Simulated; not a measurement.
# V_O (site 1) in ZrO2 (Pca2_1), charge +1

Aim: the structure, spin and electronic states of V_O (site 1) in ZrO2 (Pca2_1) with charge +1. The model is a cell of 96 host atoms with 1 O taken out.

Method: plane-wave PAW DFT, PBEsol; relaxation and single points of a defect supercell at fixed charge in a uniform background.

### 1. Starting point

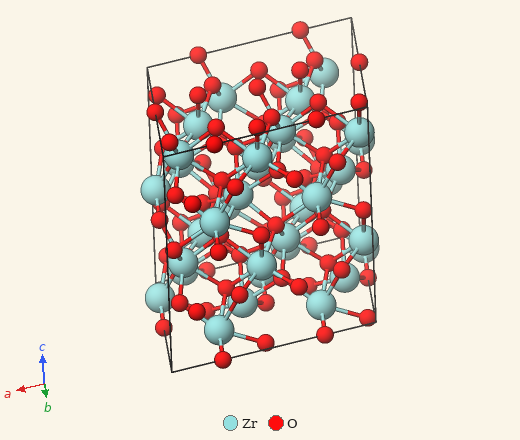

Start, viewed from a free direction; zirconium light teal, oxygen red. Bonds to atoms that aren't drawn are left out. Some periodic images of atoms are drawn too.

The cell holds 95 atoms: 32 Zr and 63 O. Its edges and angles: a = 10.514 Å, b = 11.386 Å, c = 10.141 Å, α = 90.0°, β = 90.0°, γ = 62.5°. It derives from ZrO2 (space group Pca2_1). Nearest the centre at fractional (0.549, 0.535, 0.554): Zr79 at 2.03 Å, Zr77 at 2.15 Å, Zr4 at 2.15 Å, O91 at 2.53 Å, O42 at 2.72 Å, O90 at 2.72 Å, O48 at 2.81 Å, O61 at 2.82 Å. The cell carries charge +1.

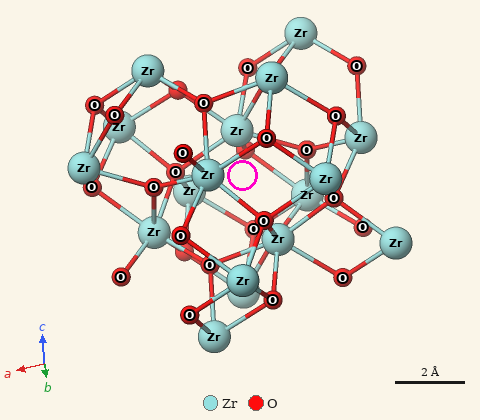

The atoms within 5 Å of the centre. A ring marks the centre wherever it is empty.

Known beforehand: the electronic dielectric constant, (5.41, 5.73, 5.43), and the static one, (22.67, 29.02, 27.41), from a response run on this crystal (DFPT, PBEsol) at that run's own cell.

The cell's shortest repeat is 10.1 Å.

The total moment is held at 1 μB.

### 2. Relaxation, PBEsol

Each atom starts 0.05 Å or so off its site in a random direction. Forces are taken at one point at (¼, ¼, ¼). The cell holds 1 electron fewer than the neutral one, with a uniform background that keeps it neutral on the whole. The electron count is odd, so at least one spin is unpaired; this run locks the moment at 1 μB.

File qp1_M1.relax/input.yaml:

```yaml
crystal:
  lattice:
    - [10.51374464, 0.0, 0.0]
    - [5.25687232, 10.1001496, 0.0]
    - [0.0, 0.0, 10.14110943]
  atoms:
    - { symbol: Zr, position: [0.08243083, 0.86641349, 0.37366261] }
    - { symbol: Zr, position: [0.33243083, 0.36641349, 0.37366261] }
[... 1 atom line left out ...]
    - { symbol: Zr, position: [0.44884432, 0.63358651, 0.37366261] }
[... 4 atom lines left out ...]
    - { symbol: O, position: [0.2504575, 0.73094175, 0.25003859] }
    - { symbol: O, position: [0.5004575, 0.23094175, 0.25003859] }
[... 1 atom line left out ...]
    - { symbol: O, position: [0.45105873, 0.46502243, 0.30429929] }
    - { symbol: O, position: [0.16608115, 0.53497757, 0.30429929] }
[... 2 atom lines left out ...]
    - { symbol: O, position: [0.48139925, 0.76905825, 0.25003859] }
[... 9 atom lines left out ...]
    - { symbol: Zr, position: [0.33243083, 0.36641349, 0.87366261] }
[... 1 atom line left out ...]
    - { symbol: Zr, position: [0.44884432, 0.63358651, 0.87366261] }
    - { symbol: Zr, position: [0.16756917, 0.63358651, 0.62366261] }
[... 1 atom line left out ...]
    - { symbol: Zr, position: [0.05115568, 0.36641349, 0.62366261] }
    - { symbol: Zr, position: [0.30115568, 0.86641349, 0.62366261] }
    - { symbol: O, position: [0.2504575, 0.73094175, 0.75003859] }
    - { symbol: O, position: [0.5004575, 0.23094175, 0.75003859] }
[... 1 atom line left out ...]
    - { symbol: O, position: [0.45105873, 0.46502243, 0.80429929] }
    - { symbol: O, position: [0.16608115, 0.53497757, 0.80429929] }
[... 2 atom lines left out ...]
    - { symbol: O, position: [0.48139925, 0.76905825, 0.75003859] }
[... 1 atom line left out ...]
    - { symbol: O, position: [0.33391885, 0.46502243, 0.55429929] }
[... 4 atom lines left out ...]
    - { symbol: O, position: [0.01860075, 0.23094175, 0.50003859] }
    - { symbol: O, position: [0.26860075, 0.73094175, 0.50003859] }
    - { symbol: Zr, position: [0.58243083, 0.86641349, 0.37366261] }
    - { symbol: Zr, position: [0.83243083, 0.36641349, 0.37366261] }
    - { symbol: Zr, position: [0.69884432, 0.13358651, 0.37366261] }
[... 1 atom line left out ...]
    - { symbol: Zr, position: [0.66756917, 0.63358651, 0.12366261] }
[... 1 atom line left out ...]
    - { symbol: Zr, position: [0.55115568, 0.36641349, 0.12366261] }
[... 1 atom line left out ...]
    - { symbol: O, position: [0.7504575, 0.73094175, 0.25003859] }
[... 2 atom lines left out ...]
    - { symbol: O, position: [0.95105873, 0.46502243, 0.30429929] }
    - { symbol: O, position: [0.66608115, 0.53497757, 0.30429929] }
[... 1 atom line left out ...]
    - { symbol: O, position: [0.73139925, 0.26905825, 0.25003859] }
[... 10 atom lines left out ...]
    - { symbol: Zr, position: [0.83243083, 0.36641349, 0.87366261] }
[... 2 atom lines left out ...]
    - { symbol: Zr, position: [0.66756917, 0.63358651, 0.62366261] }
    - { symbol: Zr, position: [0.91756917, 0.13358651, 0.62366261] }
    - { symbol: Zr, position: [0.55115568, 0.36641349, 0.62366261] }
[... 1 atom line left out ...]
    - { symbol: O, position: [0.7504575, 0.73094175, 0.75003859] }
    - { symbol: O, position: [1.0004575, 0.23094175, 0.75003859] }
[... 1 atom line left out ...]
    - { symbol: O, position: [0.95105873, 0.46502243, 0.80429929] }
    - { symbol: O, position: [0.66608115, 0.53497757, 0.80429929] }
[... 1 atom line left out ...]
    - { symbol: O, position: [0.73139925, 0.26905825, 0.75003859] }
[... 2 atom lines left out ...]
    - { symbol: O, position: [0.83391885, 0.46502243, 0.55429929] }
    - { symbol: O, position: [0.4995425, 0.76905825, 0.50003859] }
    - { symbol: O, position: [0.7495425, 0.26905825, 0.50003859] }
    - { symbol: O, position: [0.79894127, 0.03497757, 0.55429929] }
    - { symbol: O, position: [0.51860075, 0.23094175, 0.50003859] }
    - { symbol: O, position: [0.76860075, 0.73094175, 0.50003859] }
  host:
    repeats: [2, 1, 2]
    atoms:
      - { symbol: Zr, position: [0.16486166, 0.86641349, 0.74732522] }
      - { symbol: Zr, position: [0.66486166, 0.36641349, 0.74732522] }
      # ... 22 more atoms of the perfect host
total_charge: 1
basis:
  ecutwfc: 420
  xc_grid: 2
hamiltonian:
  xc: pbesol
  pseudopotentials: { kind: paw, paw: { folder: soft_1 }, xc_functional: pbe }
kpoints:
  mp_grid: { grid: [1, 1, 1], shift: [0.25, 0.25, 0.25] }
magnetization:
  spin_polarized: true
  initial_magnetization: 1
  spin_locking: { lock_magnetization: hard }
scf:
  occupations: { method: fixed }
  max_iter: 80
output:
  forces: true
  charged_corrections:
    epsilon: [5.41, 5.73, 5.43]
    static_epsilon: [22.67, 29.02, 27.41]
    defect_position: [0.548941, 0.534978, 0.554299]
relax:
  f_tol: 0.02
  max_steps: 80
  random_displacement: { amplitude: 0.05, seed: 9242 }
checkpoint:
  write: "../qp1_M1.relax.run"
  compress: false
  write_wavefunctions: true
  write_every: 100000
```

Command:

```bash
$ dft run input.yaml --threads 8 --pin off --max-ram 15073MiB --backend cpu --events-out ev --progress --plain --runs-dir out
```

Numbers of over 12 decimals in the logs are rounded to 6 here.

The program printed:

```text
[... repeated set-up lines and file paths are left out, and long positions are rounded to six places ...]
Engine: dft, aarch64-unknown-linux-gnu
Pseudopotentials: kind: paw
Pseudopotential: Zr, paw, valence charge 12, recommended cutoff 420 eV (normal), soft_1/Zr.paw
Pseudopotential: O, paw, valence charge 6, recommended cutoff 420 eV (normal), soft_1/O.paw
Functional definition: PBEsol
  exchange = pbesol_x
  correlation = pbesol_c
Crystal: 95 atoms, lattice volume = 1076.888 Å³
Basis set: ecut = 420 eV, 21045 PW (Γ), exchange–correlation on 144×160×144 points (8 copies of the dense FFT grid, shifted against one another)
Bands: 476, of which v1, the nominal top of the filled ones, is band 381 counted from 1 (380 counted from 0)
Symmetry: 1 space group operations
k-points: 1
Non-local potential: Zr, projectors of the file, l = 0: 3, l = 1: 2, l = 2: 2, l = 3: 1
Non-local potential: O, projectors of the file, l = 0: 2, l = 1: 2, l = 2: 1
PAW form: soft (Blöchl's): semilocal exchange-correlation on the pseudo side does not see the compensation charge
PAW frozen core: Zr, regenerated for the run's functional, and the local potential with it (the file was generated under x = pbe(κ = 0.804, μ = 0.219515), c = pbe(β = 0.066725))
PAW frozen core: O, regenerated for the run's functional, and the local potential with it (the file was generated under x = pbe(κ = 0.804, μ = 0.219515), c = pbe(β = 0.066725))
PAW one-centre angular grid: Zr, 590 points (default); XC on 64 Gauss nodes
PAW one-centre angular grid: O, 110 points (default); XC on 64 Gauss nodes
Initial density: superposition of atomic densities (chi_scale 0.1, normalization cell, long waves kept (reshape's long-wave potential 0.25 eV rms))
Starting moments: Σ|m| = 1 μB on 95 of 95 sites
Initial wavefunctions: pseudopotential atomic-orbital guess
Functional: x = pbesol(κ = 0.804, μ = 0.123457), c = pbesol(β = 0.046)
SCF iter   1: F=—  HF=-167633.779776 eV  |F-HF|=—  |Δ(HF+E_count)|=         —  Δρ=2.73e-2 (↑2.68e-2 ↓2.73e-2)  dr2=2.71e1  dr2_m=6.37e-2  M=1.000 μB ∫|m|=1.054 μB  β_m=0.30  ethr=3.10e-3  ⟨swp⟩=4.0  Hψ=2896  notcnv=0  defer=186
preconditioner: auto → Resta (q_TF=auto, 2.575 Å⁻¹)  ε∞=4.2  [insulator: Δε(μ)=1.496 eV  Ē_g=16.751 eV  n_scr=320 (ndim 8)  ℏωp=29.9 eV  f_vac=0.000  ε∞_Penn≈4.2]
spin=Collinear: Resta preconditioning applied to the charge; magnetization (m = ρ↑ − ρ↓) channel mixes plain (no charge-response kernel on spin).
SCF iter   2: F=—  HF=-167632.247117 eV  |F-HF|=—  |Δ(HF+E_count)|=    1.53e0  Δρ=2.00e-2 (↑1.97e-2 ↓2.00e-2)  dr2=1.39e1  dr2_m=3.53e-2  M=1.000 μB ∫|m|=1.047 μB  β_m=0.64  ethr=3.10e-3  ⟨swp⟩=1.5  Hψ=1019  notcnv=0  defer=186
SCF iter   3: F=—  HF=-167631.221377 eV  |F-HF|=—  |Δ(HF+E_count)|=    1.03e0  Δρ=5.95e-3 (↑5.81e-3 ↓5.95e-3)  dr2=1.68e0  dr2_m=8.56e-4  M=1.000 μB ∫|m|=1.039 μB  β_m=0.59  ethr=1.83e-3  ⟨swp⟩=4.0  Hψ=1545  notcnv=0  defer=187
SCF iter   4: F=—  HF=-167630.970633 eV  |F-HF|=—  |Δ(HF+E_count)|=   2.51e-1  Δρ=1.69e-3 (↑1.69e-3 ↓1.67e-3)  dr2=9.56e-2  dr2_m=1.21e-4  M=1.000 μB ∫|m|=1.039 μB  β_m=0.80  ethr=2.21e-4  ⟨swp⟩=2.0  Hψ=1536  notcnv=0  defer=186
SCF iter   5: F=—  HF=-167631.019689 eV  |F-HF|=—  |Δ(HF+E_count)|=   4.91e-2  Δρ=4.84e-4 (↑4.84e-4 ↓4.81e-4)  dr2=8.40e-3  dr2_m=9.24e-6  M=1.000 μB ∫|m|=1.037 μB  β_m=0.83  ethr=1.26e-5  ⟨swp⟩=2.5  Hψ=1162  notcnv=0  defer=187
SCF iter   6: F=—  HF=-167631.024440 eV  |F-HF|=—  |Δ(HF+E_count)|=   4.75e-3  Δρ=3.44e-4 (↑3.44e-4 ↓3.44e-4)  dr2=4.11e-3  dr2_m=4.82e-7  M=1.000 μB ∫|m|=1.036 μB  β_m=0.71  ethr=1.10e-6  ⟨swp⟩=2.0  Hψ=1461  notcnv=0  defer=187
SCF iter   7: F=—  HF=-167631.024009 eV  |F-HF|=—  |Δ(HF+E_count)|=   4.31e-4  Δρ=7.56e-5 (↑7.45e-5 ↓7.56e-5)  dr2=1.95e-4  dr2_m=1.45e-7  M=1.000 μB ∫|m|=1.036 μB  β_m=0.79  ethr=5.41e-7  ⟨swp⟩=2.0  Hψ=1280  notcnv=0  defer=187
SCF iter   8: F=—  HF=-167631.024132 eV  |F-HF|=—  |Δ(HF+E_count)|=   1.22e-4  Δρ=1.74e-5 (↑1.74e-5 ↓1.73e-5)  dr2=1.16e-5  dr2_m=1.57e-8  M=1.000 μB ∫|m|=1.036 μB  β_m=0.87  ethr=2.56e-8  ⟨swp⟩=2.0  Hψ=1283  notcnv=0  defer=187
SCF iter   9: F=-167631.024136 eV  HF=-167631.024141 eV  |F-HF|=4.36e-6  |Δ(HF+E_count)|=   8.86e-6  Δρ=1.29e-5 (↑1.28e-5 ↓1.29e-5)  dr2=5.84e-6  dr2_m=1.64e-9  M=1.000 μB ∫|m|=1.036 μB  ethr=1.31e-9  ⟨swp⟩=3.5  Hψ=2483  notcnv=0
SCF 1 converged in 9 iterations: F = -167631.024136 eV  dr2 = 5.84e-6
  greatest PAW one-centre occupation: 0.996 electrons in one spin orbital (limit 2), on the Zr atom at site 49 (counted from 0), in its partial waves of l = 0
relax step   1: F+E_penalty+E_count = -167631.02413629 eV  Δ(F+E_penalty+E_count) = +0.000e0 eV  max|allowed force component| = 2.529e0 eV/Å  Δτ_max = 0.0000 Å  (9 SCF iters, dr2 threshold 1.00e-5 eV, accepted)
[... the SCF cycles and remarks between the steps are left out from here to the last step ...]
relax step   2: F+E_penalty+E_count = -167633.08943255 eV  Δ(F+E_penalty+E_count) = -2.065e0 eV  max|allowed force component| = 1.222e0 eV/Å  Δτ_max = 0.1957 Å  (6 SCF iters, dr2 threshold 1.00e-4 eV, accepted)
relax step   3: F+E_penalty+E_count = -167633.65891216 eV  Δ(F+E_penalty+E_count) = -5.695e-1 eV  max|allowed force component| = 9.247e-2 eV/Å  Δτ_max = 0.0708 Å  (5 SCF iters, dr2 threshold 9.33e-5 eV, accepted)
relax step   4: F+E_penalty+E_count = -167633.66679877 eV  Δ(F+E_penalty+E_count) = -7.887e-3 eV  max|allowed force component| = 3.364e-2 eV/Å  Δτ_max = 0.0270 Å  (7 SCF iters, dr2 threshold 5.34e-7 eV, accepted)
SCF iter   1: F=—  HF=-167633.665684 eV  |F-HF|=—  |Δ(HF+E_count)|=         —  Δρ=1.57e-4 (↑1.53e-4 ↓1.57e-4)  dr2=6.42e-4  dr2_m=4.44e-6  M=1.000 μB ∫|m|=1.033 μB  β_m=0.30  ethr=8.30e-7  ⟨swp⟩=5.0  Hψ=1810  notcnv=0  defer=187
SCF iter   2: F=—  HF=-167633.665630 eV  |F-HF|=—  |Δ(HF+E_count)|=   5.46e-5  Δρ=1.11e-4 (↑1.08e-4 ↓1.11e-4)  dr2=3.05e-4  dr2_m=2.41e-6  M=1.000 μB ∫|m|=1.033 μB  β_m=0.62  ethr=8.43e-8  ⟨swp⟩=1.0  Hψ=1016  notcnv=0  defer=176
SCF iter   3: F=—  HF=-167633.665590 eV  |F-HF|=—  |Δ(HF+E_count)|=   4.00e-5  Δρ=3.28e-5 (↑3.19e-5 ↓3.28e-5)  dr2=3.29e-5  dr2_m=7.05e-8  M=1.000 μB ∫|m|=1.033 μB  β_m=0.58  ethr=4.01e-8  ⟨swp⟩=2.0  Hψ=1505  notcnv=0  defer=176
SCF iter   4: F=—  HF=-167633.667613 eV  |F-HF|=—  |Δ(HF+E_count)|=   2.02e-3  Δρ=8.83e-6 (↑8.78e-6 ↓8.83e-6)  dr2=2.31e-6  dr2_m=7.07e-9  M=1.000 μB ∫|m|=1.033 μB  β_m=0.69  ethr=4.33e-9  ⟨swp⟩=2.0  Hψ=1240  notcnv=0  defer=176
SCF iter   5: F=—  HF=-167633.667614 eV  |F-HF|=—  |Δ(HF+E_count)|=   2.37e-7  Δρ=2.42e-6 (↑2.25e-6 ↓2.42e-6)  dr2=2.02e-7  dr2_m=1.03e-9  M=1.000 μB ∫|m|=1.033 μB  β_m=0.73  ethr=3.04e-10  ⟨swp⟩=2.0  Hψ=1473  notcnv=0  defer=176
SCF iter   6: F=-167633.667614 eV  HF=-167633.667614 eV  |F-HF|=2.28e-8  |Δ(HF+E_count)|=   5.82e-8  Δρ=1.28e-6 (↑1.28e-6 ↓1.27e-6)  dr2=5.48e-8  dr2_m=1.98e-10  M=1.000 μB ∫|m|=1.033 μB  ethr=1.31e-11  ⟨swp⟩=3.5  Hψ=2483  notcnv=0
SCF 5 converged in 6 iterations: F = -167633.667614 eV  dr2 = 5.48e-8
relax step   5: F+E_penalty+E_count = -167633.66761359 eV  Δ(F+E_penalty+E_count) = -8.148e-4 eV  max|allowed force component| = 7.607e-3 eV/Å  Δτ_max = 0.0079 Å  (6 SCF iters, accepted)
NSCF: frozen V_eff on 1 k-points
the band table was solved once a step of the walk had ended and its energy, with any forces and stress, was formed, with the checks that follow a solve (3869 applications of the Hamiltonian). They found nothing against the state; [...]
SCF converged after 6 iterations
Stability checked in part: among states of this total moment the steps that led to this state did not find it unstable. No probe was made; neither looks for a lower state of another moment (fixed_total_moment; see scf.lower_state_search)
Magnetization: 1.0000 μB (381.0000 up, 380.0000 down)
Absolute magnetization: 1.0368 μB (∫|ρ↑−ρ↓|, with the PAW one-centre terms)
Spin contamination: 0.0019 ħ² per cell (⟨S²⟩ above its minimum at these occupations)
Per-site moments (μB) at R_I (Å): [(0.000672482, 0.836607), (0.00230525, 0.838357), (0.000257239, 0.839068), [... 92 left out ...]
Free energy (F): -167633.667614 eV
Harris-Foulkes:  -167633.667614 eV  (|F-HF|=2.28e-8)
Internal energy: -167633.667614 eV  (E = F + TS)
E sigma→0 (E₀):  -167633.667614 eV
Fermi energy:    13.553641 (↑ 13.553641, ↓ 10.940964) eV
--- Per-component energies (eV) ---
  E_band       = -2503.050755
  E_kinetic    = 20764.190070
  E_local      = -37114.278246  (includes V_loc(G=0)·N_el)
  E_nonlocal   = 5664.658232
  E_hartree    = 12775.096394
  E_xc         = -9420.337194
  E_vxc        = -11616.681342  (∫ρ·V_xc dr)
  E_paw        = -102979.161208  (= ΣΔE_a)
  E_vpaw       = -5751.181770  (= ΣTr[D̂ρ^β])
  E_aug_tail   = 0.048116  (compensation charges beyond the density's cutoff)
  E_ewald      = -57331.409988
  E_core_change = 7.526210  (= ΣΔE_core)
  E_smearing   = -0.000000  (= −TS)
  E_closure    = 0.000000  (closes the sum)
  E_deformation_potential = 21.083175  (in the stress; not in F)
  Σ components = -167633.667614   (vs F -167633.667614, Δ=0.00e0)
--- Forces (eV/Å), atoms counted from 1 ---
  atom   1  Zr     0.00016278     0.00101937    -0.00125358
  atom   2  Zr    -0.00399098     0.00232896    -0.00187495
  [... 1 atom left out ...]
  atom   4  Zr     0.00083999     0.00200452     0.00007537
  [... 37 atoms left out ...]
  atom  42  O      0.00322330     0.00080116    -0.00077620
  [... 5 atoms left out ...]
  atom  48  O     -0.00382558     0.00383363     0.00008078
  [... 12 atoms left out ...]
  atom  61  O     -0.00187713    -0.00368696     0.00459443
  [... 15 atoms left out ...]
  atom  77  Zr     0.00181462     0.00083208    -0.00099369
  [... 1 atom left out ...]
  atom  79  Zr     0.00760713    -0.00251310    -0.00027993
  [... 5 atoms left out ...]
  atom  85  O     -0.00198237     0.00004961    -0.00684722
  [... 4 atoms left out ...]
  atom  90  O     -0.00186847     0.00359824     0.00061269
  atom  91  O     -0.00068647    -0.00340470     0.00165510
  atom  92  O     -0.00603113     0.00505519     0.00143406
  [... 3 atoms left out ...]
  max |Σ_I F_I| component: 1.15e-5 eV/Å
--- Charged-cell corrections in eV (Makov–Payne, q = +1.000 e, ε = [22.670, 29.020, 27.410]) ---
  F (periodic)     = -167633.667614  (uncorrected; the corrections below are reported, never added to it)
  E_corr1          = +0.076570  (monopole, q²α_M/2ε̄L, of the cell on which ε is isotropic)
  F Makov-Payne    = -167633.591044  (F + E_corr1; no measured alignment; for a localised charge, not one spread in a band: unchecked)
  no potential alignment in this run, which stands beside a crystal: run the host's input off dft write-host-input, and read the two finished runs by dft place-levels (neither reads a slab, a wire or a sheet, whose cell leaves a vacuum)
--- Band table (eV) ---
  k-point 0 ↑: bands = ["-36.4730", "-36.3365", "-36.3265", "-36.3215", [... 468 left out ...] "17.8170", "17.8493", "17.9114", "17.9741"]
  k-point 0 ↓: bands = ["-36.4018", "-36.3316", "-36.3245", "-36.3199", [... 468 left out ...] "17.8288", "17.8674", "17.9440", "17.9844"]
--- Relaxed structure (5 steps of the walk, 5 accepted, 0 SCFs on fresh bases) ---
  F+E_penalty+E_count = -167633.66761359 eV   max|allowed force component| = 7.607e-3 eV/Å
  atoms:
    - { symbol: Zr, position: [0.082042, 0.867958, 0.374034] }
    - { symbol: Zr, position: [0.332668, 0.366917, 0.373731] }
    [... 1 atom left out ...]
    - { symbol: Zr, position: [0.443253, 0.638624, 0.364638] }
    [... 37 atoms left out ...]
    - { symbol: O, position: [0.343384, 0.469103, 0.551097] }
    [... 5 atoms left out ...]
    - { symbol: O, position: [0.271661, 0.730151, 0.499167] }
    [... 12 atoms left out ...]
    - { symbol: O, position: [0.662460, 0.536364, 0.304935] }
    [... 15 atoms left out ...]
    - { symbol: Zr, position: [0.675492, 0.637402, 0.629925] }
    [... 1 atom left out ...]
    - { symbol: Zr, position: [0.552061, 0.356109, 0.627902] }
    [... 5 atoms left out ...]
    - { symbol: O, position: [0.664994, 0.532675, 0.798976] }
    [... 4 atoms left out ...]
    - { symbol: O, position: [0.827305, 0.466788, 0.553702] }
    - { symbol: O, position: [0.508465, 0.752139, 0.500024] }
    - { symbol: O, position: [0.742265, 0.275205, 0.502245] }
    [... 3 atoms left out ...]
```

Run time: 3.2 min. Hardware: 8 threads of Arm Neoverse V1, shared host; peak memory 5.5 GiB.

[end of part 1 of 2]

[Logs are printed without paths, hosts, clocks, repeated set-up lines and the standing remarks that a program may print on its own settings, such as how far it seeks lower states.]

[Hosts, paths, dates, database ids (printed as entryN), source tags and the programs' standing remarks are cut or masked in the printed files.]

[A defect's name tells the site on which it was built; relaxed atoms can leave that site.]

[For some hosts the program warned that the k-mesh of the response run may be too coarse for force constants and the static dielectric constant; such warnings are not shown here.]
